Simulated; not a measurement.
Geometry relaxation of ZnSe

System: ZnSe (R3m, 2 atoms in the cell).
Method: DFT LDA, scalar-relativistic, plane waves, PAW, no spin polarisation.

The structure derives from a Materials Project entry. It belongs to a series of runs on one base structure; here: film's bulk on the substrate's plane, third vector and atoms relaxed.

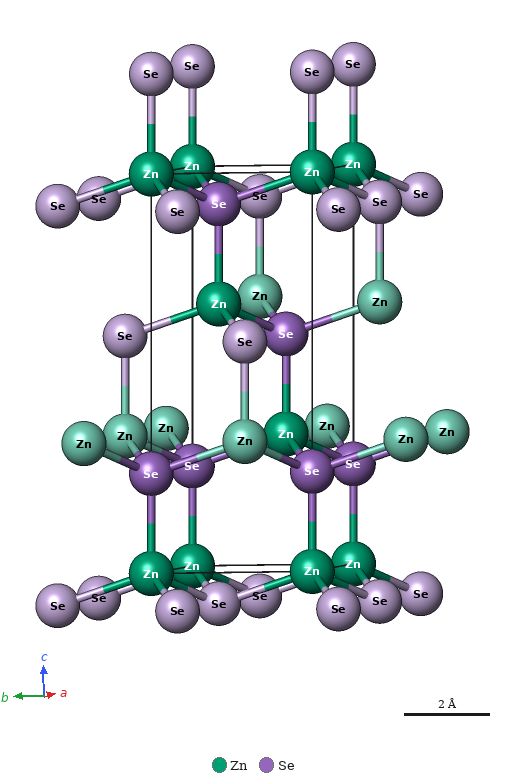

Figure 1. The input geometry (ball-and-stick view of the cell 3 times as large as that of the calculation, set on its symmetry axes, seen at an oblique angle; neighbours outside the cell are drawn fainter). Near neighbours in the crystal (not all of them lie inside the picture): Zn has 4 Se at 2.38 to 2.43 Å; Se has 4 Zn at 2.38 to 2.43 Å.

The input:
```yaml
crystal:
  lattice:
    - [3.9803182923, 0.0, 0.0]
    - [-1.9901591462, 3.4470567563, 0.0]
    - [0.0, 2.2980378375, 3.1723214897]
  atoms:
    - { symbol: Zn, position: [0.0, 0.0, 0.0] }
    - { symbol: Se, position: [0.25, 0.5, 0.25] }
basis:
  ecutwfc: 420
kpoints:
  mp_grid: { grid: [9, 9, 8] }
hamiltonian:
  xc: lda
scf:
  occupations: { method: gaussian, width: 0.02 }
output:
  forces: true
  stress: true
  eigenvalues: true
relax:
  adjacent_minimum: "off"
  f_tol: 0.01
  max_steps: 50
  cell: { fix: [a, b, gamma], stress_tol: 0.1 }
```

Run on 4 threads of Arm Neoverse V1, 24 GiB of memory available, shared host.

Command:
```bash
dft run input.yaml --threads 4 --pin off --max-ram 8192MiB --backend cpu --events-out ev --progress --plain --runs-dir out
```

Log:
```
Warning: crystal.symmetry: narrowed to the stabiliser of the k-point mesh — unitary ops 6 → 2; excluded 4 operations that carry a point of the 9×9×8 mesh (shift [0, 0, 0]) off the mesh (the run samples exactly the mesh kpoints.mp_grid names, as under crystal.symmetry.detect: false, and its converged state has the mesh's symmetry, not the crystal's; ε∞, the Born charges and the force constants of a linear response (`dielectric:` by the response, `phonons.method: dfpt`) are averaged over those of the crystal's operations that the state keeps within a tolerance, where `mesh_tensors`, `unaveraged_element` or `gamma_mean_max_change_ev_ang2` stands beside them; a row that `dielectric.field_direction` solves alone is averaged likewise, with nothing beside; a Γ-centred mesh of equal divisions is mapped onto itself by every operation and keeps the whole group, as does a half-shifted one under kpoints.further_shifts: images)
Engine: dft, aarch64-unknown-linux-gnu
Pseudopotentials: kind: paw
Pseudopotential: Zn, paw, valence charge 12, recommended cutoff 420 eV (normal), Zn.paw
Pseudopotential: Se, paw, valence charge 16, recommended cutoff 420 eV (normal), Se.paw
Functional definition: SPW92
  exchange = slater_x
  correlation = pw_c
Crystal: 2 atoms, lattice volume = 43.525 Å³
Basis set: ecut = 420 eV, 881 PW (Γ)
Bands: 18, of which v1, the nominal top of the filled ones, is band 14 counted from 1 (13 counted from 0)
Symmetry: 2 space group operations
k-points: 185 of 648 (time reversal used)
Non-local potential: Zn, projectors of the file, l = 0: 2, l = 1: 2, l = 2: 3, l = 3: 1
Non-local potential: Se, projectors of the file, l = 0: 2, l = 1: 2, l = 2: 3, l = 3: 1
PAW form: soft (Blöchl's): semilocal exchange-correlation on the pseudo side does not see the compensation charge
PAW frozen core: Zn, regenerated for the run's functional, and the local potential with it (the file was generated under x = pbe(κ = 0.804, μ = 0.2195149727645171), c = pbe(β = 0.06672455060314922))
PAW frozen core: Se, regenerated for the run's functional, and the local potential with it (the file was generated under x = pbe(κ = 0.804, μ = 0.2195149727645171), c = pbe(β = 0.06672455060314922))
PAW one-centre angular grid: Zn, 590 points (default); XC on 64 Gauss nodes
PAW one-centre angular grid: Se, 590 points (default); XC on 64 Gauss nodes
Initial density: superposition of atomic densities (neutral atoms: chi_scale 0, normalization atom), corrected by the library's trained network
Initial wavefunctions: pseudopotential atomic-orbital guess
Functional: x = slater, c = lda
SCF iter   1: F=—  HF=-8630.845454 eV  |F-HF|=—  |Δ(HF+E_count)|=         —  Δρ=5.37e-3  dr2=7.15e-3  ethr=1.77e-3  ⟨swp⟩=6.0  Hψ=17773  notcnv=0
preconditioner: auto → none  [insulator: Δε(μ)=1.123 eV  Ē_g=12.079 eV  σ=0.020 eV  W_gap=1.00  n_scr=14 (ndim 8)  ℏωp=23.9 eV  f_vac=0.105  D(μ)=0.00/eV (n_scr^D=0)  ε∞_Penn≈4.9]
SCF iter   2: F=—  HF=-8630.843247 eV  |F-HF|=—  |Δ(HF+E_count)|=   2.21e-3  Δρ=2.03e-3  dr2=8.69e-4  ethr=2.55e-5  ⟨swp⟩=2.0  Hψ=7036  notcnv=0
SCF iter   3: F=—  HF=-8630.843144 eV  |F-HF|=—  |Δ(HF+E_count)|=   1.03e-4  Δρ=1.44e-3  dr2=3.93e-4  ethr=3.10e-6  ⟨swp⟩=2.0  Hψ=5546  notcnv=0
SCF iter   4: F=—  HF=-8630.843041 eV  |F-HF|=—  |Δ(HF+E_count)|=   1.03e-4  Δρ=2.59e-4  dr2=2.46e-5  ethr=1.40e-6  ⟨swp⟩=2.0  Hψ=4857  notcnv=0
SCF iter   5: F=—  HF=-8630.843031 eV  |F-HF|=—  |Δ(HF+E_count)|=   1.03e-5  Δρ=2.03e-5  dr2=1.87e-7  ethr=8.77e-8  ⟨swp⟩=2.0  Hψ=4814  notcnv=0
SCF iter   6: F=-8630.843030 eV  HF=-8630.843031 eV  |F-HF|=3.13e-8  |Δ(HF+E_count)|=   5.77e-8  Δρ=5.28e-6  dr2=7.65e-9  ethr=3.57e-10  ⟨swp⟩=5.9  Hψ=15287  notcnv=0
SCF 1 converged in 6 iterations: F = -8630.843030 eV  dr2 = 7.65e-9
  greatest PAW one-centre occupation: 1.000 electrons in one spin orbital (limit 2), on the Se atom at site 1 (counted from 0), in its partial waves of l = 2
relax step   1: F+E_penalty+E_count = -8630.84303049 eV  Δ(F+E_penalty+E_count) = +0.000e0 eV  max|allowed force component| = 1.836e-1 eV/Å  Δτ_max = 0.0000 Å  P = -0.550 GPa  Ω = 43.525 Å³  fix = [a, b, gamma]  reactions: a -1.300, b -1.948 GPa; gamma +0.374 GPa/rad  (6 SCF iters, dr2 threshold 1.00e-7 eV, accepted)
Crystal: 2 atoms, lattice volume = 43.706 Å³
Initial density: handed on by an earlier stage of this run
Initial wavefunctions: those handed on with the density
iter 1 solved again at ethr=2.97e-7 eV; its pass at ethr=3.10e-3 eV (dr2=8.31e-5 eV) is discarded
SCF iter   1: F=—  HF=-8630.845273 eV  |F-HF|=—  |Δ(HF+E_count)|=         —  Δρ=5.39e-4  dr2=9.42e-5  ethr=2.97e-7  ⟨swp⟩=3.1  Hψ=21016  notcnv=0
preconditioner: auto → none  [insulator: Δε(μ)=1.136 eV  Ē_g=12.071 eV  σ=0.020 eV  W_gap=1.00  n_scr=14 (ndim 8)  ℏωp=23.8 eV  f_vac=0.096  D(μ)=0.00/eV (n_scr^D=0)  ε∞_Penn≈4.9]
SCF iter   2: F=—  HF=-8630.845233 eV  |F-HF|=—  |Δ(HF+E_count)|=   3.93e-5  Δρ=1.84e-4  dr2=7.70e-6  ethr=2.97e-7  ⟨swp⟩=2.0  Hψ=4682  notcnv=0
SCF iter   3: F=—  HF=-8630.845232 eV  |F-HF|=—  |Δ(HF+E_count)|=   1.63e-6  Δρ=3.52e-5  dr2=2.46e-7  ethr=2.75e-8  ⟨swp⟩=2.0  Hψ=4801  notcnv=0
SCF iter   4: F=—  HF=-8630.845232 eV  |F-HF|=—  |Δ(HF+E_count)|=   2.77e-7  Δρ=2.91e-5  dr2=2.02e-7  ethr=7.14e-10  ⟨swp⟩=6.0  Hψ=16775  notcnv=0
SCF iter   5: F=-8630.845232 eV  HF=-8630.845232 eV  |F-HF|=7.08e-9  |Δ(HF+E_count)|=   9.18e-8  Δρ=5.88e-6  dr2=7.51e-9  ethr=7.14e-10  ⟨swp⟩=5.4  Hψ=14767  notcnv=0
SCF 2 converged in 5 iterations: F = -8630.845232 eV  dr2 = 7.51e-9
relax step   2: F+E_penalty+E_count = -8630.84523176 eV  Δ(F+E_penalty+E_count) = -2.201e-3 eV  max|allowed force component| = 9.959e-2 eV/Å  Δτ_max = 0.0035 Å  P = -0.875 GPa  Ω = 43.706 Å³  energy of the carried Pulay correction = -5.370e-5 eV  fix = [a, b, gamma]  reactions: a -1.318, b -1.977 GPa; gamma +0.381 GPa/rad  (5 SCF iters, dr2 threshold 2.00e-7 eV, accepted)
Crystal: 2 atoms, lattice volume = 43.779 Å³
iter 1 solved again at ethr=4.99e-7 eV; its pass at ethr=3.10e-3 eV (dr2=1.40e-4 eV) is discarded
SCF iter   1: F=—  HF=-8630.846095 eV  |F-HF|=—  |Δ(HF+E_count)|=         —  Δρ=7.81e-4  dr2=1.45e-4  ethr=4.99e-7  ⟨swp⟩=2.0  Hψ=19137  notcnv=0
preconditioner: auto → none  [insulator: Δε(μ)=1.116 eV  Ē_g=12.062 eV  σ=0.020 eV  W_gap=1.00  n_scr=14 (ndim 8)  ℏωp=23.8 eV  f_vac=0.095  D(μ)=0.00/eV (n_scr^D=0)  ε∞_Penn≈4.9]
SCF iter   2: F=—  HF=-8630.846034 eV  |F-HF|=—  |Δ(HF+E_count)|=   6.11e-5  Δρ=2.64e-4  dr2=1.29e-5  ethr=4.99e-7  ⟨swp⟩=2.1  Hψ=4694  notcnv=0
SCF iter   3: F=—  HF=-8630.846031 eV  |F-HF|=—  |Δ(HF+E_count)|=   2.83e-6  Δρ=5.03e-5  dr2=3.77e-7  ethr=4.60e-8  ⟨swp⟩=2.1  Hψ=5080  notcnv=0
SCF iter   4: F=-8630.846032 eV  HF=-8630.846032 eV  |F-HF|=2.78e-8  |Δ(HF+E_count)|=   4.34e-7  Δρ=1.06e-5  dr2=3.32e-8  ethr=7.14e-10  ⟨swp⟩=6.1  Hψ=16884  notcnv=0
SCF 3 converged in 4 iterations: F = -8630.846032 eV  dr2 = 3.32e-8
relax step   3: F+E_penalty+E_count = -8630.84603157 eV  Δ(F+E_penalty+E_count) = -7.998e-4 eV  max|allowed force component| = 8.303e-3 eV/Å  Δτ_max = 0.0061 Å  P = -1.017 GPa  Ω = 43.779 Å³  energy of the carried Pulay correction = -7.524e-5 eV  fix = [a, b, gamma]  reactions: a -1.238, b -1.859 GPa; gamma +0.359 GPa/rad  (4 SCF iters, dr2 threshold 2.00e-7 eV, accepted)
Initial wavefunctions: pseudopotential atomic-orbital guess (no wavefunctions were taken with the density)
iter 1 solved again at ethr=1.08e-7 eV; its pass at ethr=3.10e-3 eV (dr2=3.01e-5 eV) is discarded
SCF iter   1: F=—  HF=-8630.846055 eV  |F-HF|=—  |Δ(HF+E_count)|=         —  Δρ=3.08e-4  dr2=8.99e-7  ethr=1.08e-7  ⟨swp⟩=2.9  Hψ=25450  notcnv=0
preconditioner: auto → none  [insulator: Δε(μ)=1.117 eV  Ē_g=12.062 eV  σ=0.020 eV  W_gap=1.00  n_scr=14 (ndim 8)  ℏωp=23.8 eV  f_vac=0.095  D(μ)=0.00/eV (n_scr^D=0)  ε∞_Penn≈4.9]
SCF iter   2: F=—  HF=-8630.846094 eV  |F-HF|=—  |Δ(HF+E_count)|=   3.83e-5  Δρ=1.54e-4  dr2=2.26e-7  ethr=3.21e-9  ⟨swp⟩=1.2  Hψ=3426  notcnv=0
SCF iter   3: F=—  HF=-8630.846106 eV  |F-HF|=—  |Δ(HF+E_count)|=   1.27e-5  Δρ=1.58e-5  dr2=6.49e-8  ethr=8.09e-10  ⟨swp⟩=2.0  Hψ=4866  notcnv=0
SCF iter   4: F=—  HF=-8630.846106 eV  |F-HF|=—  |Δ(HF+E_count)|=   1.43e-8  Δρ=2.06e-6  dr2=4.34e-10  ethr=2.32e-10  ⟨swp⟩=2.3  Hψ=5743  notcnv=0
SCF iter   5: F=-8630.846106 eV  HF=-8630.846106 eV  |F-HF|=1.82e-11  |Δ(HF+E_count)|=  8.93e-10  Δρ=3.34e-7  dr2=1.27e-11  ethr=1.00e-12  ⟨swp⟩=5.2  Hψ=14000  notcnv=0
SCF 4 converged in 5 iterations: F = -8630.846106 eV  dr2 = 1.27e-11
relax step   4: F+E_penalty+E_count = -8630.84610630 eV  Δ(F+E_penalty+E_count) = -7.473e-5 eV  max|allowed force component| = 8.410e-3 eV/Å  Δτ_max = 0.0000 Å  P = -1.017 GPa  Ω = 43.779 Å³  fix = [a, b, gamma]  reactions: a -1.238, b -1.860 GPa; gamma +0.359 GPa/rad  stress off target by 4.73e-2 GPa on what of the cell is left free  SCF on the basis re-selected at this cell (its energy is not comparable with the rows above)  (5 SCF iters)
```

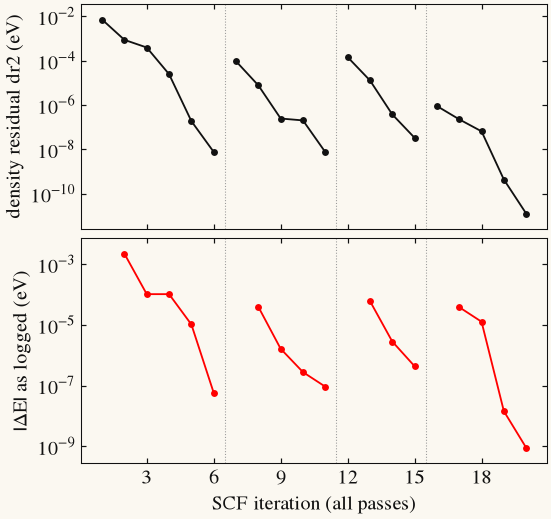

Figure 2. Convergence of the self-consistent field: density residual dr2 and size of the energy change against the SCF iteration. The dotted lines part the SCF passes of the relaxation: geometry steps, rejected trials and re-solves on a re-selected basis. The passes take 6, 5, 4 and 5 iterations.

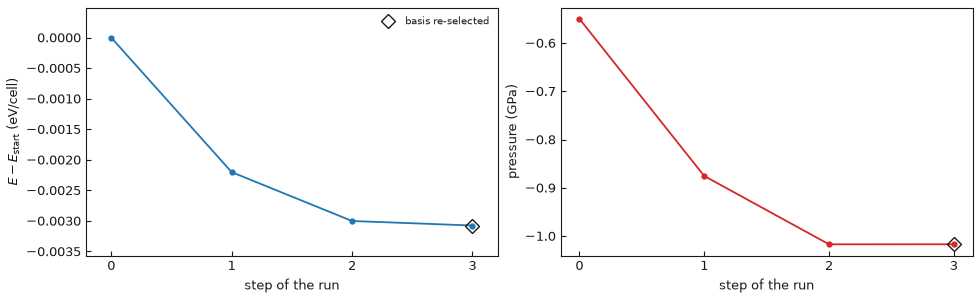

Figure 3. Progress of the relaxation, step by step (the first geometry is step 0 here and step 1 in the log).

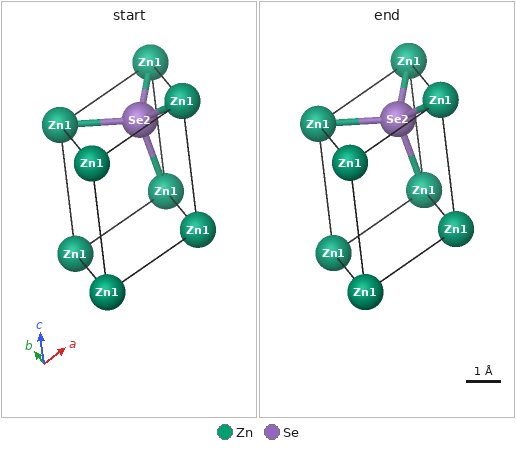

Figure 4. Before (left) and after (right) the relaxation, at one scale (ball-and-stick view of the reduced cell, seen slightly off an axis). The largest moves relative to the cell, 0.010 Å, are those of Zn1 and Se2. Largest moves by element: Zn 0.010 Å, Se 0.010 Å. Cell: a = b = c 3.917 → 3.932 Å (+0.4 %), α 61.1° → 60.8°, β 61.1° → 60.8°, γ 61.1° → 60.8°. Volume +0.6 %. Among the contacts that change: Zn1–Se2 2.379 → 2.412 Å. The space group stays R3m (No. 160). The energy falls by 3.0 meV per cell of the calculation in 2 geometry steps. The largest force component goes from 0.18 to 0.0084 eV/Å. Pressure: −0.55 GPa at the start and −1.02 GPa at the end. A last SCF at the same geometry on a re-selected plane-wave basis shifts the energy by −0.1 meV per cell of the calculation. (Atoms are counted from 1 in the order of the input.)

```
basis re-selected at this cell: Δ(F+E_penalty+E_count) = -7.473e-5 eV, ΔP = +0.000 GPa vs the last step (what re-selecting the basis moved, of the pressure what is left beyond the Pulay correction that the steps carried, after the strain that the cell walked since its last selection, with what the two solves' SCF thresholds leave and, on support functions, any second-order correction that the steps lacked; it is no measure of the basis error at this ecutwfc). This SCF's stress stands 4.73e-2 GPa from its target on what of the cell is left free (relax.cell.stress_tol is 1.00e-1 GPa) and its largest allowed force component is 8.41e-3 eV/Å (relax.f_tol is 1.00e-2 eV/Å): within both
SCF converged after 5 iterations
Free energy (F): -8630.846106 eV
Harris-Foulkes:  -8630.846106 eV  (|F-HF|=1.82e-11)
Internal energy: -8630.846106 eV  (E = F + TS)
E sigma→0 (E₀):  -8630.846106 eV
Fermi energy:    7.623066 eV
--- Per-component energies (eV) ---
  E_band       = -382.104850
  E_kinetic    = 251.750579
  E_local      = -4344.931903  (includes V_loc(G=0)·N_el)
  E_nonlocal   = 27.469741
  E_hartree    = 2010.214001
  E_xc         = -239.549575
  E_vxc        = -152.591073  (∫ρ·V_xc dr)
  E_paw        = -3583.080189  (= ΣΔE_a)
  E_vpaw       = -184.229343  (= ΣTr[D̂ρ^β])
  E_aug_tail   = -0.000958  (compensation charges beyond the density's cutoff)
  E_ewald      = -2756.492307
  E_core_change = 3.774504  (= ΣΔE_core)
  E_smearing   = -0.000000  (= −TS)
  E_closure    = -0.000000  (closes the sum)
  Σ components = -8630.846106   (vs F -8630.846106, Δ=0.00e0)
--- Forces (eV/Å), atoms counted from 1 ---
  atom   1  Zn     0.00000000    -0.00002032     0.00841011
  atom   2  Se    -0.00000000     0.00002058    -0.00840895
  max |Σ_I F_I| component: 1.16e-6 eV/Å
--- Stress (GPa, compression-positive) ---
       -1.548117       0.000000       0.000000
        0.000000      -1.550414      -0.000385
        0.000000      -0.000385       0.047320
  P = ⅓ Tr σ = -1.0171 GPa (-10.171 kbar)
--- Band table (eV; the first three rows and the last of 185) ---
  k-point 0: bands = ["-40.1366", "-40.1366", "-40.1326", "-40.1292", "-40.1292", "-6.5791", "0.1893", "0.1893", "0.1974", "0.5875", "0.5875", "6.9619", "6.9619", "7.0646", "8.1816", "12.6270", "12.6278", "12.8639"]
  k-point 1: bands = ["-40.1366", "-40.1366", "-40.1326", "-40.1292", "-40.1292", "-6.4667", "0.2009", "0.2069", "0.2069", "0.5856", "0.5856", "5.6640", "6.7892", "6.7892", "9.1865", "12.7443", "12.9055", "12.9062"]
  k-point 2: bands = ["-40.1366", "-40.1366", "-40.1326", "-40.1291", "-40.1291", "-6.1732", "0.2450", "0.2451", "0.2514", "0.5872", "0.5872", "3.8526", "6.4262", "6.4264", "9.5641", "13.2982", "13.2985", "13.5803"]
  k-point 184: bands = ["-40.1365", "-40.1363", "-40.1324", "-40.1292", "-40.1290", "-5.4282", "0.3083", "0.4060", "0.5538", "0.5555", "0.9138", "2.0647", "3.9079", "4.3111", "12.1278", "12.6531", "13.8302", "14.9161"]
--- Relaxed structure (3 steps of the walk, 3 accepted, 1 SCFs on fresh bases) ---
  F+E_penalty+E_count = -8630.84610630 eV   max|allowed force component| = 8.410e-3 eV/Å   (the final SCF, on the basis selected at the relaxed cell)
  cell:  # Å, volume = 43.7790 Å³
    - [3.9803182923117233, 2.886699716059395e-11, -2.0911703168199584e-11]
    - [-1.990159146180861, 3.4470567491266357, 0.00022200109678653277]
    - [9.609143265627034e-14, 2.2982421400151214, 3.1909505725490925]
  atoms:
    - { symbol: Zn, position: [-0.001009105757960076, -0.0020182115159201514, 0.003033829276047328] }
    - { symbol: Se, position: [0.2510091057579601, 0.5020182115159203, 0.2469661707239527] }
```

Trajectory as extended XYZ (Å, eV, eV/Å), 4 frames, from step=1 to step=4:
```
2
Lattice="3.9803 0.0000 0.0000 -1.9902 3.4471 0.0000 0.0000 2.2980 3.1723" Properties=species:S:1:pos:R:3:forces:R:3 step=1 energy=-8630.84303 pressure_GPa=-0.55
Zn    0.0000    0.0000    0.0000    0.0000  -0.0003   0.1836
Se    0.0000    2.2980    0.7931    0.0000   0.0003  -0.1836
2
Lattice="3.9803 0.0000 0.0000 -1.9902 3.4471 0.0001 0.0000 2.2982 3.1856" Properties=species:S:1:pos:R:3:forces:R:3 step=2 energy=-8630.84523 pressure_GPa=-0.88
Zn    0.0000    0.0000    0.0035    0.0000  -0.0002   0.0996
Se    0.0000    2.2981    0.7930    0.0000   0.0002  -0.0996
2
Lattice="3.9803 0.0000 0.0000 -1.9902 3.4471 0.0002 0.0000 2.2982 3.1910" Properties=species:S:1:pos:R:3:forces:R:3 step=3 energy=-8630.84603 pressure_GPa=-1.02
Zn    0.0000    0.0000    0.0097    0.0000   0.0000   0.0084
Se    0.0000    2.2981    0.7882    0.0000   0.0000  -0.0082
2
Lattice="3.9803 0.0000 0.0000 -1.9902 3.4471 0.0002 0.0000 2.2982 3.1910" Properties=species:S:1:pos:R:3:forces:R:3 step=4 energy=-8630.84611 pressure_GPa=-1.02
Zn    0.0000    0.0000    0.0097    0.0000   0.0000   0.0084
Se    0.0000    2.2981    0.7882    0.0000   0.0000  -0.0084
```

Key numbers:

- outcome: converged
- space group (tolerance 0.01 Å): R3m (160)
- electrons treated: 28
- free energy: −8630.8461 eV
- Fermi energy: 7.623 eV
- gap on the k-point mesh: 1.12 eV
- pressure: −1.02 GPa
- final volume: 43.78 Å³
- largest force (length of the vector) at the end: 0.008 eV/Å
- final cell: a = 3.980 Å, b = 3.980 Å, c = 3.932 Å, α = 59.59°, β = 90.00°, γ = 120.00°
- wall time: 17 s (CPU time 65 s)
- peak memory: 0.49 GiB

Notes:

Warnings of the run: the k-point mesh lowers the symmetry that the run can use.
